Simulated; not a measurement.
# HfH₂Br₂NCl: Born-Oppenheimer dynamics

Aim: follow HfH₂Br₂NCl for 50 steps at constant energy (700 K) and see how far bonds stretch and how energy moves between motion and potential.

Program: an electronic-structure code, Gaussian basis. Level of theory: PBE/def2-SVP. These are calculated values, not measurements.

**1. The relaxed structure**

The geometry comes from an earlier relaxation with PBE0-D4/def2-TZVP; it is a stationary point, not always the lowest conformer. Hf takes the def2 core potential; no spin-orbit term is included.

SMILES `[NH2][Hf]([Cl])([Br])[Br]`, 7 atoms, charge 0, spin multiplicity 1.

Atoms are counted from 1 here; the program's logs count them from 0.

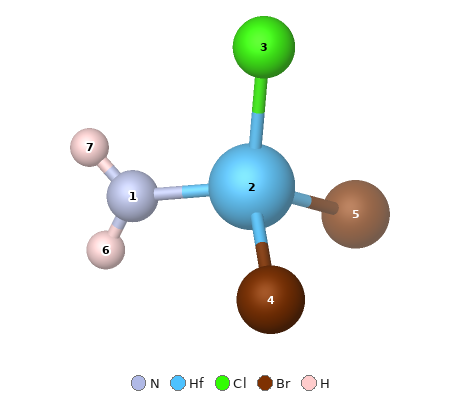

The geometry (nitrogen light blue, hafnium blue, chlorine green, bromine brown, hydrogen pink); atoms are numbered from 1 in the order of the file.

**2. Dynamics**

The input, in.yaml:

```yaml
crystal:
  periodic: [false, false, false]
  atoms:
    - {symbol: N, position_ang: [-0.554524, 0.695615, 0.929836]}
    - {symbol: Hf, position_ang: [0.330531, -0.398009, -0.479060]}
    - {symbol: Cl, position_ang: [2.107199, -1.481899, 0.568730]}
    - {symbol: Br, position_ang: [-1.361240, -1.977892, -1.412768]}
    - {symbol: Br, position_ang: [1.100547, 1.128349, -2.299218]}
    - {symbol: H, position_ang: [-1.396316, 1.243686, 0.810648]}
    - {symbol: H, position_ang: [-0.226187, 0.790159, 1.881830]}
basis:
  gaussian: {orbitals: def2-SVP}
hamiltonian: {xc: {name: PBE}}
md: {timestep: 0.5 fs, n_steps: 50, ensemble: nve, temperature: 700, initial_velocities: maxwell_boltzmann, seed: 608}
```

Started as:

```console
$ dft run in.yaml --threads 4 --pin off --events-out ev --progress --plain --max-ram 10444MiB
```

Output:

```text
Functional definition: PBE
  name "PBE"
  cite "Perdew, Burke & Ernzerhof, Phys. Rev. Lett. 77, 3865 (1996) doi:10.1103/PhysRevLett.77.3865"
  parent pbe
  parameter kappa = 0.804
  parameter beta = 0.06672455060314922
  exchange = pbe_x(kappa = kappa, mu = beta*pi^2/3)
  correlation = pbe_c(beta = beta)
1487 factors; their error is unknown
mean field evaluation 1: about -155393.7493 eV, gradient 6.7e1 eV
mean field evaluation 2: about -155326.5266 eV, gradient 1.6e2 eV
mean field evaluation 4: about -155401.3785 eV, gradient 2.4e1 eV
mean field evaluation 8: about -155403.0218 eV, gradient 2.7e-1 eV
mean field evaluation 16: about -155402.8470 eV, gradient 2.5e-4 eV
mean field -155402.84696281 eV, -5710.9492900505 hartree, gradient 4.8e-5 eV, S^2 0.000000; 0 other end points of the search recorded, 0 dependent functions left out
the calculation of the forces begins
reference -155402.84703575 eV, -5710.9492927308 hartree; 54, 54 occupied and 84, 84 virtual orbitals, 1487 factors
md step     0: t =     0.00 fs  T =   700.0 K  F+E_penalty+E_count = -155402.84696281 eV  E_kin = 0.452410 eV  conserved = -155402.39455282 eV  (29 SCF iters)
these checks for a lower state are left out or cut short: starts, cluster_reference, orbital_swaps, neighbouring_geometries, increment
1487 factors; their error is unknown
mean field -155402.85548460 eV, -5710.9496032205 hartree, gradient 1.4e-5 eV, S^2 0.000000; 0 other end points of the search recorded, 0 dependent functions left out
the calculation of the forces begins
reference -155402.85555754 eV, -5710.9496059006 hartree; 54, 54 occupied and 84, 84 virtual orbitals, 1487 factors
md step     1: t =     0.50 fs  T =   712.9 K  F+E_penalty+E_count = -155402.85548460 eV  E_kin = 0.460717 eV  conserved = -155402.39476791 eV  (31 SCF iters)
these checks for a lower state are left out or cut short: starts, cluster_reference, orbital_swaps, neighbouring_geometries, increment
1487 factors; their error is unknown
mean field evaluation 32: about -155402.8429 eV, gradient 1.4e-5 eV
mean field -155402.84285097 eV, -5710.9491389430 hartree, gradient 1.4e-5 eV, S^2 0.000000; 0 other end points of the search recorded, 0 dependent functions left out
the calculation of the forces begins
reference -155402.84292389 eV, -5710.9491416227 hartree; 54, 54 occupied and 84, 84 virtual orbitals, 1487 factors
md step     2: t =     1.00 fs  T =   693.8 K  F+E_penalty+E_count = -155402.84285097 eV  E_kin = 0.448397 eV  conserved = -155402.39445444 eV  (32 SCF iters)
[... from here on, the SCF cycles and remarks between the steps are left out ...]
md step     3: t =     1.50 fs  T =   649.3 K  F+E_penalty+E_count = -155402.81349123 eV  E_kin = 0.419653 eV  conserved = -155402.39383806 eV  (31 SCF iters)
md step     4: t =     2.00 fs  T =   593.5 K  F+E_penalty+E_count = -155402.77677777 eV  E_kin = 0.383606 eV  conserved = -155402.39317186 eV  (32 SCF iters)
md step     5: t =     2.50 fs  T =   542.3 K  F+E_penalty+E_count = -155402.74310605 eV  E_kin = 0.350461 eV  conserved = -155402.39264456 eV  (31 SCF iters)
md step     6: t =     3.00 fs  T =   508.2 K  F+E_penalty+E_count = -155402.72082912 eV  E_kin = 0.328463 eV  conserved = -155402.39236583 eV  (32 SCF iters)
md step     7: t =     3.50 fs  T =   498.2 K  F+E_penalty+E_count = -155402.71439951 eV  E_kin = 0.322017 eV  conserved = -155402.39238204 eV  (31 SCF iters)
md step     8: t =     4.00 fs  T =   511.9 K  F+E_penalty+E_count = -155402.72355024 eV  E_kin = 0.330858 eV  conserved = -155402.39269257 eV  (31 SCF iters)
md step     9: t =     4.50 fs  T =   541.7 K  F+E_penalty+E_count = -155402.74332830 eV  E_kin = 0.350083 eV  conserved = -155402.39324501 eV  (31 SCF iters)
md step    10: t =     5.00 fs  T =   574.2 K  F+E_penalty+E_count = -155402.76503800 eV  E_kin = 0.371123 eV  conserved = -155402.39391495 eV  (31 SCF iters)
md step    11: t =     5.50 fs  T =   594.0 K  F+E_penalty+E_count = -155402.77835900 eV  E_kin = 0.383871 eV  conserved = -155402.39448806 eV  (31 SCF iters)
md step    12: t =     6.00 fs  T =   588.2 K  F+E_penalty+E_count = -155402.77481227 eV  E_kin = 0.380126 eV  conserved = -155402.39468661 eV  (32 SCF iters)
md step    13: t =     6.50 fs  T =   553.5 K  F+E_penalty+E_count = -155402.75201303 eV  E_kin = 0.357720 eV  conserved = -155402.39429301 eV  (31 SCF iters)
md step    14: t =     7.00 fs  T =   500.3 K  F+E_penalty+E_count = -155402.71672775 eV  E_kin = 0.323368 eV  conserved = -155402.39336021 eV  (31 SCF iters)
md step    15: t =     7.50 fs  T =   450.8 K  F+E_penalty+E_count = -155402.68367210 eV  E_kin = 0.291332 eV  conserved = -155402.39233988 eV  (31 SCF iters)
md step    16: t =     8.00 fs  T =   428.0 K  F+E_penalty+E_count = -155402.66848754 eV  E_kin = 0.276614 eV  conserved = -155402.39187368 eV  (32 SCF iters)
md step    17: t =     8.50 fs  T =   442.4 K  F+E_penalty+E_count = -155402.67822121 eV  E_kin = 0.285930 eV  conserved = -155402.39229074 eV  (30 SCF iters)
md step    18: t =     9.00 fs  T =   484.7 K  F+E_penalty+E_count = -155402.70654081 eV  E_kin = 0.313235 eV  conserved = -155402.39330621 eV  (51 SCF iters)
md step    19: t =     9.50 fs  T =   531.6 K  F+E_penalty+E_count = -155402.73787106 eV  E_kin = 0.343586 eV  conserved = -155402.39428503 eV  (31 SCF iters)
md step    20: t =    10.00 fs  T =   560.2 K  F+E_penalty+E_count = -155402.75678975 eV  E_kin = 0.362042 eV  conserved = -155402.39474773 eV  (31 SCF iters)
md step    21: t =    10.50 fs  T =   558.3 K  F+E_penalty+E_count = -155402.75544774 eV  E_kin = 0.360841 eV  conserved = -155402.39460629 eV  (31 SCF iters)
md step    22: t =    11.00 fs  T =   528.0 K  F+E_penalty+E_count = -155402.73529907 eV  E_kin = 0.341241 eV  conserved = -155402.39405817 eV  (31 SCF iters)
md step    23: t =    11.50 fs  T =   481.2 K  F+E_penalty+E_count = -155402.70436961 eV  E_kin = 0.310991 eV  conserved = -155402.39337901 eV  (32 SCF iters)
md step    24: t =    12.00 fs  T =   433.7 K  F+E_penalty+E_count = -155402.67306224 eV  E_kin = 0.280271 eV  conserved = -155402.39279147 eV  (32 SCF iters)
md step    25: t =    12.50 fs  T =   399.4 K  F+E_penalty+E_count = -155402.65058181 eV  E_kin = 0.258151 eV  conserved = -155402.39243083 eV  (31 SCF iters)
md step    26: t =    13.00 fs  T =   387.3 K  F+E_penalty+E_count = -155402.64265190 eV  E_kin = 0.250292 eV  conserved = -155402.39236033 eV  (31 SCF iters)
md step    27: t =    13.50 fs  T =   398.9 K  F+E_penalty+E_count = -155402.65040356 eV  E_kin = 0.257813 eV  conserved = -155402.39259075 eV  (31 SCF iters)
md step    28: t =    14.00 fs  T =   428.7 K  F+E_penalty+E_count = -155402.67018400 eV  E_kin = 0.277099 eV  conserved = -155402.39308458 eV  (31 SCF iters)
md step    29: t =    14.50 fs  T =   465.0 K  F+E_penalty+E_count = -155402.69423795 eV  E_kin = 0.300499 eV  conserved = -155402.39373908 eV  (31 SCF iters)
md step    30: t =    15.00 fs  T =   492.2 K  F+E_penalty+E_count = -155402.71248186 eV  E_kin = 0.318118 eV  conserved = -155402.39436425 eV  (32 SCF iters)
md step    31: t =    15.50 fs  T =   496.6 K  F+E_penalty+E_count = -155402.71561675 eV  E_kin = 0.320923 eV  conserved = -155402.39469329 eV  (31 SCF iters)
md step    32: t =    16.00 fs  T =   471.6 K  F+E_penalty+E_count = -155402.69926759 eV  E_kin = 0.304787 eV  conserved = -155402.39448063 eV  (32 SCF iters)
md step    33: t =    16.50 fs  T =   423.7 K  F+E_penalty+E_count = -155402.66752882 eV  E_kin = 0.273831 eV  conserved = -155402.39369733 eV  (31 SCF iters)
md step    34: t =    17.00 fs  T =   371.9 K  F+E_penalty+E_count = -155402.63302566 eV  E_kin = 0.240338 eV  conserved = -155402.39268762 eV  (31 SCF iters)
md step    35: t =    17.50 fs  T =   339.5 K  F+E_penalty+E_count = -155402.61145914 eV  E_kin = 0.219419 eV  conserved = -155402.39203976 eV  (32 SCF iters)
md step    36: t =    18.00 fs  T =   341.4 K  F+E_penalty+E_count = -155402.61278704 eV  E_kin = 0.220631 eV  conserved = -155402.39215600 eV  (31 SCF iters)
md step    37: t =    18.50 fs  T =   375.0 K  F+E_penalty+E_count = -155402.63528597 eV  E_kin = 0.242362 eV  conserved = -155402.39292350 eV  (32 SCF iters)
md step    38: t =    19.00 fs  T =   422.9 K  F+E_penalty+E_count = -155402.66714505 eV  E_kin = 0.273297 eV  conserved = -155402.39384807 eV  (31 SCF iters)
md step    39: t =    19.50 fs  T =   463.1 K  F+E_penalty+E_count = -155402.69378349 eV  E_kin = 0.299327 eV  conserved = -155402.39445669 eV  (32 SCF iters)
md step    40: t =    20.00 fs  T =   480.5 K  F+E_penalty+E_count = -155402.70512776 eV  E_kin = 0.310572 eV  conserved = -155402.39455576 eV  (31 SCF iters)
md step    41: t =    20.50 fs  T =   471.4 K  F+E_penalty+E_count = -155402.69887197 eV  E_kin = 0.304650 eV  conserved = -155402.39422206 eV  (31 SCF iters)
md step    42: t =    21.00 fs  T =   442.4 K  F+E_penalty+E_count = -155402.67958720 eV  E_kin = 0.285924 eV  conserved = -155402.39366320 eV  (32 SCF iters)
md step    43: t =    21.50 fs  T =   406.2 K  F+E_penalty+E_count = -155402.65563943 eV  E_kin = 0.262547 eV  conserved = -155402.39309204 eV  (31 SCF iters)
md step    44: t =    22.00 fs  T =   376.3 K  F+E_penalty+E_count = -155402.63583804 eV  E_kin = 0.243170 eV  conserved = -155402.39266757 eV  (31 SCF iters)
md step    45: t =    22.50 fs  T =   362.6 K  F+E_penalty+E_count = -155402.62683216 eV  E_kin = 0.234348 eV  conserved = -155402.39248410 eV  (31 SCF iters)
md step    46: t =    23.00 fs  T =   369.7 K  F+E_penalty+E_count = -155402.63151247 eV  E_kin = 0.238932 eV  conserved = -155402.39258080 eV  (31 SCF iters)
md step    47: t =    23.50 fs  T =   395.2 K  F+E_penalty+E_count = -155402.64834471 eV  E_kin = 0.255399 eV  conserved = -155402.39294585 eV  (31 SCF iters)
md step    48: t =    24.00 fs  T =   430.3 K  F+E_penalty+E_count = -155402.67159790 eV  E_kin = 0.278092 eV  conserved = -155402.39350624 eV  (32 SCF iters)
md step    49: t =    24.50 fs  T =   461.9 K  F+E_penalty+E_count = -155402.69260810 eV  E_kin = 0.298498 eV  conserved = -155402.39410988 eV  (31 SCF iters)
these checks for a lower state are left out or cut short: starts, cluster_reference, orbital_swaps, neighbouring_geometries, increment
1487 factors; their error is unknown
mean field -155402.70228166 eV, -5710.9439731161 hartree, gradient 1.4e-5 eV, S^2 0.000000; 0 other end points of the search recorded, 0 dependent functions left out
the calculation of the forces begins
reference -155402.70235457 eV, -5710.9439757956 hartree; 54, 54 occupied and 84, 84 virtual orbitals, 1487 factors
1487 factors; their error is unknown
mean field evaluation 416: about -155402.7023 eV, gradient 2.8e-2 eV
mean field -155402.70228166 eV, -5710.9439731161 hartree, gradient 1.4e-5 eV, S^2 0.000000; 1 other end points of the search recorded, 0 dependent functions left out
the calculation of the forces begins
reference -155402.70235457 eV, -5710.9439757956 hartree; 54, 54 occupied and 84, 84 virtual orbitals, 1487 factors
md step    50: t =    25.00 fs  T =   476.2 K  F+E_penalty+E_count = -155402.70228166 eV  E_kin = 0.307752 eV  conserved = -155402.39452941 eV  (51 SCF iters)
Total energy: -155402.70235457 eV, -5710.9439757956 hartree
Atom 0 at    -0.513614     0.877444     0.830942 Å, force    -1.152608    -0.209414    -0.659526 eV/Å
Atom 1 at     0.342172    -0.384550    -0.497782 Å, force    -0.720545    -0.712570     0.800525 eV/Å
Atom 2 at     2.134943    -1.507201     0.544373 Å, force    -0.090750     0.125980    -0.074068 eV/Å
Atom 3 at    -1.423342    -2.063098    -1.403076 Å, force     0.540083     0.622633     0.274254 eV/Å
Atom 4 at     1.120852     1.158135    -2.233965 Å, force     0.291866     0.403210    -0.693611 eV/Å
Atom 5 at    -1.476919     1.173852     0.512086 Å, force     0.790196    -0.169611     0.169292 eV/Å
Atom 6 at    -0.437780     1.233089     1.785333 Å, force     0.341760    -0.060228     0.183134 eV/Å
Dipole moment:    -0.233978     0.391022     0.396832 e Å
```

Run time: 91 s. Hardware: 4 threads of Arm Neoverse V2, shared host.

**3. Frames and traces**

One row in 4; energies are counted from the first frame:

```csv
time (fs),T (K),potential (meV),conserved (meV),N1–H7 (Å)
0.0,700,0.0,0.00,1.011
2.0,594,70.2,1.38,1.076
4.0,512,123.4,1.86,1.082
6.0,588,72.2,-0.13,1.020
8.0,428,178.5,2.68,0.974
10.0,560,90.2,-0.20,1.017
12.0,434,173.9,1.76,1.076
14.0,429,176.8,1.47,1.065
16.0,472,147.7,0.07,0.999
18.0,341,234.2,2.40,0.975
20.0,481,141.8,0.00,1.033
22.0,376,211.1,1.89,1.080
24.0,430,175.4,1.05,1.054
```

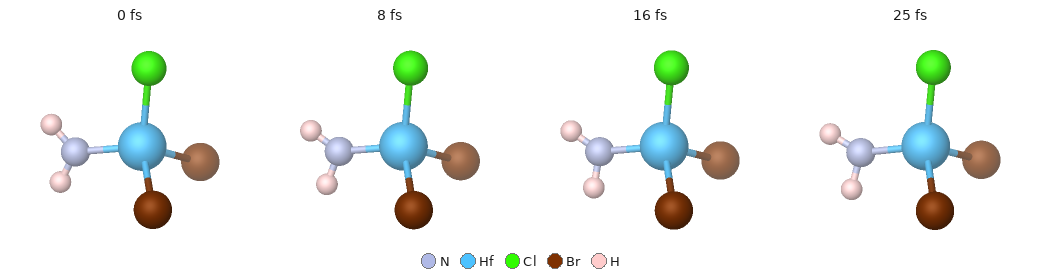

Four frames; sticks are those of the first frame.

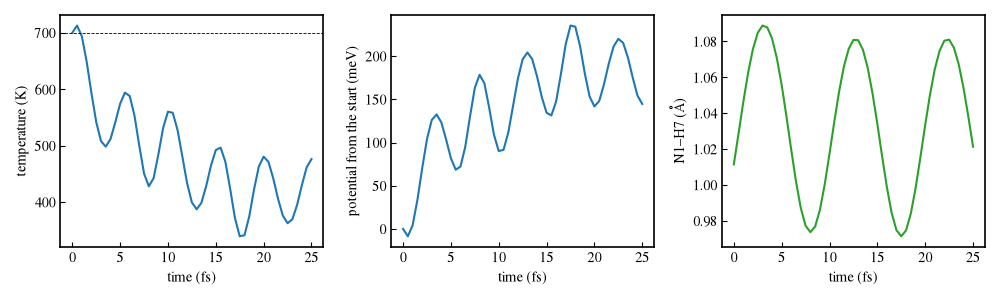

Temperature (the set value dashed), potential energy and the bond that swings most.

Positions (Å) and forces (eV/Å) at 25.0 fs:

```xyz
7

N    -0.514    0.877    0.831   -1.153   -0.209   -0.660
Hf    0.342   -0.385   -0.498   -0.721   -0.713    0.801
Cl    2.135   -1.507    0.544   -0.091    0.126   -0.074
Br   -1.423   -2.063   -1.403    0.540    0.623    0.274
Br    1.121    1.158   -2.234    0.292    0.403   -0.694
H    -1.477    1.174    0.512    0.790   -0.170    0.169
H    -0.438    1.233    1.785    0.342   -0.060    0.183
```

**4. Summary of results**

| quantity | value |
| --- | --- |
| length | 50 steps of 0.5 fs |
| temperature, first and last frame | 700, 476 K |
| temperature, second half | mean 421 K, from 340 to 497 K |
| swing of the potential | 244 meV |
| largest change of the conserved energy | 2.68 meV |
| range of N1–H7 | 0.971 to 1.089 Å |

The temperature starts at 700 K and ranges from 340 to 713 K; in so small a system it swings widely. The conserved energy moves by 2.68 meV, 1.1 % of the potential's swing, so the step is short enough for this stretch. N1–H7 swings most, by 0.12 Å; no bond breaks. A run of 25 fs gives no averages.
